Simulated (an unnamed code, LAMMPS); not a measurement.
# Glassy 69CaO-31Al2O3 (mol %) (141 atoms): cost and accuracy of settings

One fixed geometry of glassy 69CaO-31Al2O3 (mol %) (141 atoms) is solved on a ladder of settings. A setting counts as converged where the r.m.s. difference of forces stays under 1 % of the r.m.s. force.

Calculated with the unnamed code; Kohn-Sham DFT, PBE, PAW (set soft_2), plane waves.

## Step 1: Starting point

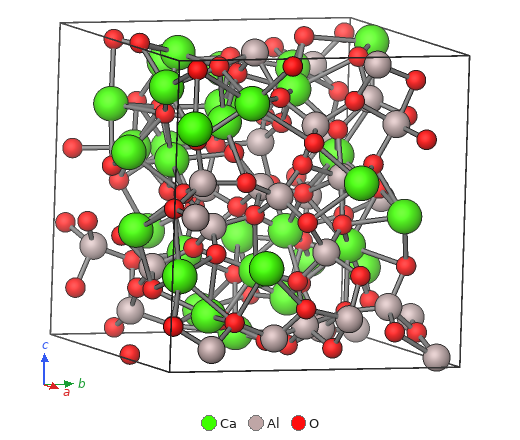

The starting structure, seen slightly off an axis (calcium green, aluminium light grey, oxygen red). Bonds to atoms that aren't drawn are left out. Some periodic images of atoms are drawn too.

The cell holds 141 atoms: 33 Ca, 30 Al and 78 O. Cell: a = 11.966 Å, b = 11.966 Å, c = 11.966 Å, α = 90.0°, β = 90.0°, γ = 90.0°. 141 atoms (33 Ca, 30 Al, 78 O) placed at random at 3.31 g/cm³, melted at 4000 K for 10 ps at fixed volume with the Morse and Coulomb pair potential with partial charges (Pedone, Malavasi, Menziani, Cormack and Segre, J. Phys. Chem. B 110, 11780 (2006)). Quenched from 4000 K to 300 K at 30 K/ps and fixed volume, held 10 ps at zero pressure, then minimised at fixed cell.

What the set-up can't give: The quench rate of 30 K/ps far exceeds what a furnace or splat quench reaches, so expect more defects and frozen-in strain than in a real sample. The starting topology of bonds comes from the classical model, and needn't be the one that DFT or experiment would give. Only the Γ point is sampled in the main run, in a cell whose shortest periodic width is 12 Å.

## Step 2: Making the structure

A classical potential supplies the starting structure, since it reaches far longer times than DFT.

This step: classical MD, Morse and Coulomb pair potential with partial charges (Pedone, Malavasi, Menziani, Cormack and Segre, J. Phys. Chem. B 110, 11780 (2006)) (LAMMPS 22 Jul 2025 - Update 4).

File in.lmp:

```
# melt-quench of Ca33Al30O78
units metal
atom_style charge
boundary p p p
region box block 0 11.9258 0 11.9258 0 11.9258
create_box 3 box
mass 1 40.0780   # Ca
mass 2 26.9815   # Al
mass 3 15.9990   # O
create_atoms 1 random 33 439844 NULL overlap 1.5 maxtry 2000
create_atoms 2 random 30 439851 NULL overlap 1.5 maxtry 2000
create_atoms 3 random 78 439858 NULL overlap 1.5 maxtry 2000
pair_style hybrid/overlay pedone 5.5 coul/long 8.0
pair_coeff * * coul/long
pair_coeff 1 3 pedone 0.030211 2.241334 2.923245 5   # Ca-O
pair_coeff 2 3 pedone 0.361581 1.900442 2.164818 0.9   # Al-O
pair_coeff 3 3 pedone 0.042395 1.379316 3.618701 22   # O-O
set type 1 charge 1.2
set type 2 charge 1.8
set type 3 charge -1.2
kspace_style pppm 1.0e-4
neigh_modify delay 0 every 1 check yes
thermo_style custom step time temp pe press density
thermo_modify norm yes
timestep 0.002
thermo 100
min_style cg
minimize 1e-4 1e-4 200 2000
reset_timestep 0
velocity all create 4000 439845 mom yes dist gaussian
fix lim all nve/limit 0.05
fix lan all langevin 4000 4000 0.2 439846 zero yes
thermo 500
run 1000 post no
# [... 10 lines left out ...]
thermo 1666
fix md all npt temp 300 300 0.2 iso 0 0 2
run 5000 post no
unfix md
thermo 100
min_style cg
minimize 0 1e-3 2000 20000
write_dump all custom glass.dump id type xs ys zs modify sort id
```

Run with:

```bash
$ lmp -in in.lmp -log none -nocite
```

Numbers of over 12 decimals in the logs are rounded to 6 here.

Output:

```text
LAMMPS (22 Jul 2025 - Update 4)
Created orthogonal box = (0 0 0) to (11.9258 11.9258 11.9258)
Created 33 atoms
Created 30 atoms
Created 78 atoms
PPPM initialization ...
  G vector (1/distance) = 0.37390529
  grid = 12 12 12
  estimated relative force accuracy = 6.7961441e-05
   Step          Time           Temp          PotEng         Press         Density
         0   0              0             -0.91910346     1104514.9      3.3089912
        86   0.172          0             -10.455681      35921.358      3.3089912
86 steps with 141 atoms
Minimization stats:
  Stopping criterion = energy tolerance
  Energy initial, next-to-last, final =
    -0.919103455462351  -10.4546793108584  -10.4556810970047
  Force two-norm initial, final = 348.44917 1.8298913
  Iterations, force evaluations = 86 106
   Step          Time           Temp          PotEng         Press         Density
         0   0              4000          -10.455681      81505.019      3.3089912
       500   1              2032.2977     -10.230521      112352.77      3.3089912
      1000   2              2271.3238     -10.262933      90336.95       3.3089912
1000 steps with 141 atoms
   Step          Time           Temp          PotEng         Press         Density
[... 2 lines left out ...]
      2499   4.998          3524.8544     -9.9310092      188111.83      3.3089912
      3332   6.664          4081.0697     -9.8899359      173124.45      3.3089912
      4165   8.33           4316.9449     -9.926579       151382.03      3.3089912
      4998   9.996          3913.4702     -9.9706784      191407.15      3.3089912
      5831   11.662         4029.9376     -9.9476569      159434.79      3.3089912
[... 1 line left out ...]
5000 steps with 141 atoms
   Step          Time           Temp          PotEng         Press         Density
[... 12 lines left out ...]
61667 steps with 141 atoms
   Step          Time           Temp          PotEng         Press         Density
[... 3 lines left out ...]
     71638   143.276        322.8039      -10.528663      4368.0598      3.2936443
     72667   145.334        260.00113     -10.534833     -3804.6078      3.2756959
5000 steps with 141 atoms
   Step          Time           Temp          PotEng         Press         Density
     72667   145.334        260.00113     -10.534833     -3804.5832      3.2756959
     72685   145.37         260.00113     -10.573289     -13226.955      3.2756959
18 steps with 141 atoms
Minimization stats:
  Stopping criterion = linesearch alpha is zero
  Energy initial, next-to-last, final =
     -10.5348325080973  -10.5732892011537  -10.5732892011537
  Force two-norm initial, final = 12.577297 0.28541072
  Iterations, force evaluations = 18 67
```

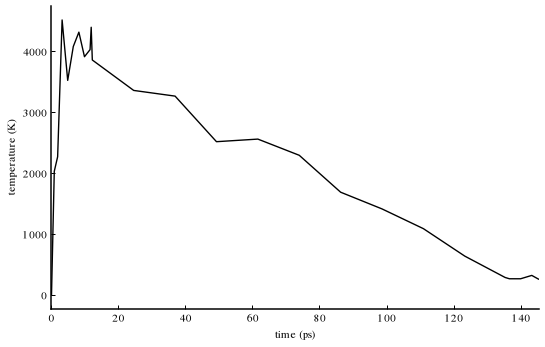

Temperature against time.

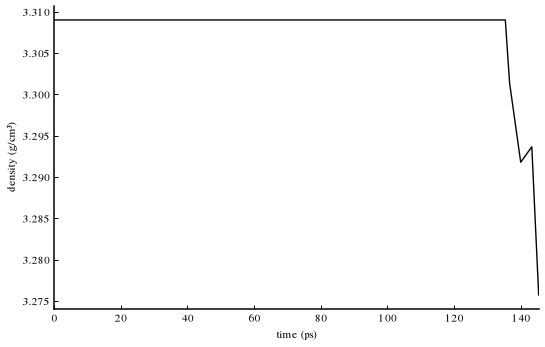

Density against time.

## Step 3: Plane-wave single point

The first run fixes the reference, at a cutoff of 420 eV.

File input.yaml:

```yaml
crystal:
  lattice:
    - [11.96607, 0.0, 0.0]
    - [0.0, 11.96607, 0.0]
    - [0.0, 0.0, 11.96607]
  atoms:
    - { symbol: Ca, position: [0.17127, 0.19574, 0.61879] }
    - { symbol: Ca, position: [0.28931, 0.6923, 0.14086] }
    - { symbol: Ca, position: [0.00169, 0.32227, 0.32709] }
    - { symbol: Ca, position: [0.3498, 0.92588, 0.24223] }
    - { symbol: Ca, position: [0.39881, 0.47216, 0.04682] }
    - { symbol: Ca, position: [0.25251, 0.70171, 0.87613] }
    - { symbol: Ca, position: [0.3474, 0.03946, 0.78224] }
    - { symbol: Ca, position: [0.8643, 0.31247, 0.84074] }
    - { symbol: Ca, position: [0.4287, 0.89794, 0.97553] }
    - { symbol: Ca, position: [0.96436, 0.07588, 0.77512] }
    - { symbol: Ca, position: [0.46399, 0.21633, 0.95712] }
    - { symbol: Ca, position: [0.58547, 0.0077, 0.65567] }
    - { symbol: Ca, position: [0.84584, 0.08851, 0.28739] }
    - { symbol: Ca, position: [0.43919, 0.21704, 0.61026] }
    - { symbol: Ca, position: [0.3766, 0.64304, 0.36771] }
    - { symbol: Ca, position: [0.62801, 0.31531, 0.75247] }
    - { symbol: Ca, position: [0.15826, 0.44743, 0.08958] }
    - { symbol: Ca, position: [0.3522, 0.4206, 0.76903] }
    - { symbol: Ca, position: [0.12709, 0.58578, 0.32168] }
    - { symbol: Ca, position: [0.58564, 0.77419, 0.34411] }
    - { symbol: Ca, position: [0.31987, 0.32051, 0.29503] }
    - { symbol: Ca, position: [0.43491, 0.78718, 0.61537] }
    - { symbol: Ca, position: [0.97112, 0.65341, 0.59259] }
    - { symbol: Ca, position: [0.05028, 0.54196, 0.85015] }
    - { symbol: Ca, position: [0.0036, 0.3837, 0.59218] }
    - { symbol: Ca, position: [0.70825, 0.24893, 0.14169] }
    - { symbol: Ca, position: [0.85728, 0.8522, 0.46879] }
    - { symbol: Ca, position: [0.04825, 0.86507, 0.2323] }
    - { symbol: Ca, position: [0.65451, 0.01134, 0.41444] }
    - { symbol: Ca, position: [0.52426, 0.59437, 0.84121] }
    - { symbol: Ca, position: [0.16422, 0.2954, 0.89033] }
    - { symbol: Ca, position: [0.69785, 0.08389, 0.877] }
    [... 103 atom lines left out ...]
    - { symbol: O, position: [0.88976, 0.10928, 0.95524] }
    - { symbol: O, position: [0.41654, 0.66992, 0.99609] }
    - { symbol: O, position: [0.24463, 0.01426, 0.39279] }
    - { symbol: O, position: [0.71759, 0.55291, 0.62316] }
    - { symbol: O, position: [0.03297, 0.25852, 0.74809] }
    - { symbol: O, position: [0.05155, 0.80956, 0.49948] }
kpoints:
  mp_grid: { grid: [1, 1, 1] }
hamiltonian:
  xc: pbe
scf:
  occupations: { method: fixed }
output:
  forces: true
  stress: true
  populations: intrinsic
  dos:
    method: { smearing: { sigma: 0.1 } }
    de: 0.1
    projected: { site_lists: { Al: [Al], Ca: [Ca], O: [O] } }
  eigenvalues: true
  write_density: true
  write_potential: true
  volumetric_format: npy
  elf: true
```

Run with:

```bash
$ dft run input.yaml --threads 8 --pin off --max-ram 15872MiB --backend cpu --events-out ev --progress --plain --runs-dir out
```

Output:

```text
Engine: dft, x86_64-unknown-linux-gnu
Pseudopotentials: kind: paw
Pseudopotential: Ca, paw, valence charge 10, recommended cutoff 420 eV (normal), Ca.paw
Pseudopotential: Al, paw, valence charge 3, recommended cutoff 420 eV (normal), Al.paw
Pseudopotential: O, paw, valence charge 6, recommended cutoff 420 eV (normal), O.paw
Functional definition: PBE
  parameter kappa = 0.804
  parameter beta = 0.066725
  exchange = pbe_x(kappa = kappa, mu = beta*pi^2/3)
  correlation = pbe_c(beta = beta)
Crystal: 141 atoms, lattice volume = 1713.384 Å³
Basis set: ecut = 420 eV, 33371 PW (Γ), exchange–correlation on 160×160×160 points (8 copies of the dense FFT grid, shifted against one another)
Bands: 585, of which v1, the nominal top of the filled ones, is band 444 counted from 1 (443 counted from 0)
Symmetry: 1 space group operations
Space group: P1 (ITA 1), of the structure as read, at distance tolerance 1.2e-4 Å
k-points: 1
Non-local potential: Ca, projectors of the file, l = 0: 3, l = 1: 2, l = 2: 2
Non-local potential: Al, projectors of the file, l = 0: 2, l = 1: 2, l = 2: 1
Non-local potential: O, projectors of the file, l = 0: 2, l = 1: 2, l = 2: 1
PAW form: soft (Blöchl's): semilocal exchange-correlation on the pseudo side does not see the compensation charge
PAW one-centre angular grid: Ca, 110 points (default); XC on 64 Gauss nodes
PAW one-centre angular grid: Al, 110 points (default); XC on 64 Gauss nodes
PAW one-centre angular grid: O, 110 points (default); XC on 64 Gauss nodes
Initial density: superposition of atomic densities (neutral atoms: chi_scale 0, normalization atom), corrected by the library's trained network
Initial wavefunctions: pseudopotential atomic-orbital guess
Functional: x = pbe(κ = 0.804, μ = 0.219515), c = pbe(β = 0.066725)
SCF iter   1: F=—  HF=-120548.104052 eV  |F-HF|=—  |Δ(HF+E_count)|=         —  Δρ=2.17e-3  dr2=1.22e-1  ethr=1.77e-3  ⟨swp⟩=6.0  Hψ=1991  notcnv=0  defer=139
preconditioner: auto → Resta (q_TF=auto, 2.445 Å⁻¹)  ε∞=3.6  [insulator: Δε(μ)=3.746 eV  Ē_g=15.905 eV  n_scr=436 (ndim 8)  ℏωp=25.7 eV  f_vac=0.013  ε∞_Penn≈3.6]
SCF iter   2: F=—  HF=-120548.111182 eV  |F-HF|=—  |Δ(HF+E_count)|=   7.13e-3  Δρ=1.15e-3  dr2=2.38e-2  ethr=1.37e-5  ⟨swp⟩=3.0  Hψ=989  notcnv=0  defer=139
SCF iter   3: F=—  HF=-120548.113455 eV  |F-HF|=—  |Δ(HF+E_count)|=   2.27e-3  Δρ=5.09e-4  dr2=7.67e-3  ethr=2.68e-6  ⟨swp⟩=3.0  Hψ=699  notcnv=0  defer=139
SCF iter   4: F=—  HF=-120548.114011 eV  |F-HF|=—  |Δ(HF+E_count)|=   5.56e-4  Δρ=1.94e-4  dr2=6.32e-4  ethr=8.64e-7  ⟨swp⟩=3.0  Hψ=767  notcnv=0  defer=139
SCF iter   5: F=—  HF=-120548.114031 eV  |F-HF|=—  |Δ(HF+E_count)|=   2.07e-5  Δρ=1.02e-4  dr2=1.59e-4  ethr=7.12e-8  ⟨swp⟩=2.0  Hψ=734  notcnv=0  defer=139
SCF iter   6: F=—  HF=-120548.114032 eV  |F-HF|=—  |Δ(HF+E_count)|=   3.00e-7  Δρ=2.90e-5  dr2=1.29e-5  ethr=1.80e-8  ⟨swp⟩=2.0  Hψ=714  notcnv=0  defer=139
SCF iter   7: F=—  HF=-120548.113580 eV  |F-HF|=—  |Δ(HF+E_count)|=   4.52e-4  Δρ=1.60e-5  dr2=3.36e-6  ethr=1.45e-9  ⟨swp⟩=2.0  Hψ=1028  notcnv=0  defer=138
SCF iter   8: F=—  HF=-120548.113580 eV  |F-HF|=—  |Δ(HF+E_count)|=   6.97e-7  Δρ=6.00e-6  dr2=4.66e-7  ethr=3.78e-10  ⟨swp⟩=2.0  Hψ=760  notcnv=0  defer=138
SCF iter   9: F=—  HF=-120548.113581 eV  |F-HF|=—  |Δ(HF+E_count)|=   4.07e-7  Δρ=2.81e-6  dr2=1.16e-7  ethr=1.13e-11  ⟨swp⟩=21.0  Hψ=5568  notcnv=0
SCF iter  10: F=-120548.113581 eV  HF=-120548.113581 eV  |F-HF|=1.89e-9  |Δ(HF+E_count)|=   5.68e-9  Δρ=1.12e-6  dr2=1.73e-8  ethr=1.13e-11  ⟨swp⟩=7.0  Hψ=2993  notcnv=0
SCF 1 converged in 10 iterations: F = -120548.113581 eV  dr2 = 1.73e-8
  greatest PAW one-centre occupation: 0.995 electrons in one spin orbital (limit 2), on the Ca atom at site 17 (counted from 0), in its partial waves of l = 0
SCF converged after 10 iterations
Free energy (F): -120548.113581 eV
Harris-Foulkes:  -120548.113581 eV  (|F-HF|=1.89e-9)
Internal energy: -120548.113581 eV  (E = F + TS)
E sigma→0 (E₀):  -120548.113581 eV
Fermi energy:    6.938693 eV
--- Per-component energies (eV) ---
  E_band       = -3970.805479
  E_kinetic    = 23882.612787
  E_local      = -49508.816955  (includes V_loc(G=0)·N_el)
  E_nonlocal   = 6142.181366
  E_hartree    = 17315.104750
  E_xc         = -11620.527006
  E_vxc        = -14051.270543  (∫ρ·V_xc dr)
  E_paw        = -54715.840220  (= ΣΔE_a)
  E_vpaw       = -5065.913970  (= ΣTr[D̂ρ^β])
  E_aug_tail   = 0.193918  (compensation charges beyond the density's cutoff)
  E_ewald      = -52043.022220
  E_smearing   = -0.000000  (= −TS)
  E_closure    = 0.000000  (closes the sum)
  Σ components = -120548.113581   (vs F -120548.113581, Δ=0.00e0)
--- Forces (eV/Å), atoms counted from 1 ---
  atom   1  Ca     0.16739413    -0.05301958    -0.29822697
  atom   2  Ca    -0.42666993     0.24796739    -0.51761336
  atom   3  Ca     0.43541180    -0.16253300     0.15399002
  atom   4  Ca     0.06142864     0.55389737     0.18531596
  atom   5  Ca     0.62465414    -0.42368487    -0.00676028
  atom   6  Ca     0.15806711    -0.02281227    -0.52348452
  atom   7  Ca    -0.34017007    -0.15157674    -0.24688821
  atom   8  Ca     0.42871525     0.50952848     0.23876653
  atom   9  Ca     0.60590853    -0.14632087     0.45379857
  atom  10  Ca     0.06412710     0.19268533    -0.11230586
  atom  11  Ca     0.30422510    -0.34209861     0.56327814
  atom  12  Ca     0.08760455    -0.07008832     0.31400468
  atom  13  Ca     0.53089446    -0.14970554    -0.51106360
  atom  14  Ca    -0.34769511     0.28748677    -0.94566547
[...]
atom 140  O      0.06164171     0.03171550     0.07631396
  atom 141  O     -1.02032112    -0.00893359     0.19345215
  max |Σ_I F_I| component: 1.57e-4 eV/Å
--- Stress (GPa, compression-positive) ---
        4.642088       0.993727       0.934233
        0.993726       5.324129      -0.285296
        0.934232      -0.285293       5.552694
  P = ⅓ Tr σ = 5.1730 GPa (51.730 kbar)
--- Band table (eV) ---
  k-point 0: bands = ["-32.1304", "-32.1175", "-32.0023", "-31.9991", [... 569 levels ...], "14.6853", "14.6925", "14.7015", "14.7167", "14.7578", "14.7854", "14.8196", "14.8249", "14.8293", "14.8476", "14.8772", "14.8868"]
--- intrinsic populations: 141 sites ---
  site symbol       q [e]
     0     Ca      8.2610
     1     Ca      8.3077
     2     Ca      8.2537
[...]
140      O      7.1584
  spilling = 0.000000 (of n_electrons = 888.000000)
```

Elapsed: 9.7 s, on 8 threads of AMD EPYC 9R45, shared host; peak memory 2.8 GiB; 70 s of CPU time.

Reading the cycles: dr2 is the Hartree energy of the density residual (eV), the measure of convergence; HF is the Harris–Foulkes estimate of the energy, which meets the free energy F at convergence.

The run gave:

| Property | Result |
| --- | --- |
| free energy | -120548.1136 eV |
| free energy per atom | -854.9512 eV/atom |
| SCF cycles | 10 |
| pressure | 5.173 GPa |
| r.m.s. force component | 0.6621 eV/Å |
| longest force | 2.586 eV/Å |
| Fermi energy | 6.939 eV |
| gap (highest filled to lowest empty level) | 3.749 eV |

The r.m.s. force component of 0.66 eV/Å and the pressure of 5.2 GPa set the scale for the differences below.

## Step 4: K-mesh 2×2×2

A denser mesh tests the sampling of the Brillouin zone.

input.yaml, the sections that differ from step 3:

```yaml
kpoints:
  mp_grid: { grid: [2, 2, 2] }
output:
  forces: true
  stress: true
  populations: intrinsic
  dos:
    method: { smearing: { sigma: 0.08 } }
    de: 0.1
    projected: { site_lists: { Al: [Al], Ca: [Ca], O: [O] } }
  eigenvalues: true
# crystal, hamiltonian, scf: as in step 3
```

Output:

```text
[...]
Crystal: 141 atoms, lattice volume = 1713.384 Å³
Basis set: ecut = 420 eV, 33371 PW (Γ), exchange–correlation on 160×160×160 points (8 copies of the dense FFT grid, shifted against one another)
Bands: 585, of which v1, the nominal top of the filled ones, is band 444 counted from 1 (443 counted from 0)
Symmetry: 1 space group operations
[...]
k-points: 8
[...]
SCF iter   1: F=—  HF=-120548.237349 eV  |F-HF|=—  |Δ(HF+E_count)|=         —  Δρ=2.15e-3  dr2=1.21e-1  ethr=1.77e-3  ⟨swp⟩=5.1  Hψ=15979  notcnv=0  defer=1106
[...]
SCF iter   9: F=—  HF=-120548.217761 eV  |F-HF|=—  |Δ(HF+E_count)|=   4.42e-7  Δρ=3.49e-6  dr2=1.73e-7  ethr=1.13e-11  ⟨swp⟩=17.4  Hψ=32234  notcnv=0
SCF iter  10: F=-120548.217761 eV  HF=-120548.217761 eV  |F-HF|=2.81e-9  |Δ(HF+E_count)|=   1.27e-8  Δρ=1.02e-6  dr2=1.31e-8  ethr=1.13e-11  ⟨swp⟩=3.2  Hψ=11219  notcnv=0
SCF 1 converged in 10 iterations: F = -120548.217761 eV  dr2 = 1.31e-8
[...]
SCF converged after 10 iterations
Free energy (F): -120548.217761 eV
[...]
Internal energy: -120548.217761 eV  (E = F + TS)
E sigma→0 (E₀):  -120548.217761 eV
Fermi energy:    6.936195 eV
[...]
Σ components = -120548.217761   (vs F -120548.217761, Δ=0.00e0)
--- Forces (eV/Å), atoms counted from 1 ---
  atom   1  Ca     0.16388531    -0.05415417    -0.29914269
  atom   2  Ca    -0.43151777     0.24677930    -0.51542534
  atom   3  Ca     0.43252991    -0.16022137     0.15382615
  atom   4  Ca     0.06327484     0.55282701     0.18217515
[...]
atom 141  O     -1.02030352    -0.00638888     0.19605773
  max |Σ_I F_I| component: 1.65e-4 eV/Å
--- Stress (GPa, compression-positive) ---
        4.652157       0.991991       0.933246
        0.991990       5.343179      -0.285634
        0.933245      -0.285631       5.565845
  P = ⅓ Tr σ = 5.1871 GPa (51.871 kbar)
--- Band table (eV; the first three rows and the last of 8) ---
[...]
--- intrinsic populations: 141 sites ---
  site symbol       q [e]
     0     Ca      8.2616
     1     Ca      8.3079
     2     Ca      8.2544
[...]
140      O      7.1581
  spilling = -0.000000 (of n_electrons = 888.000000)
```

Wall time 87 s (8 threads); peak memory 12 GiB; 9.3 min of CPU time.

The program notes that it cut back its work space to fit the memory limit.

Forces differ from the reference by 1.9 meV/Å r.m.s., 0.28 % of their size, well within a tolerance of 1 %; the energy by -0.74 meV/atom. It took 87 s and 10 cycles; the reference's time can't be set against it, since the two runs asked for unlike analyses.

(Continued in part 2 of 4.)

[Logs are printed without paths, hosts, clocks, repeated set-up lines and the standing remarks that a program may print on its own settings, such as how far it seeks lower states.]

[Hosts, paths, dates, database ids (printed as entryN), source tags and the programs' standing remarks are cut or masked in the printed files.]
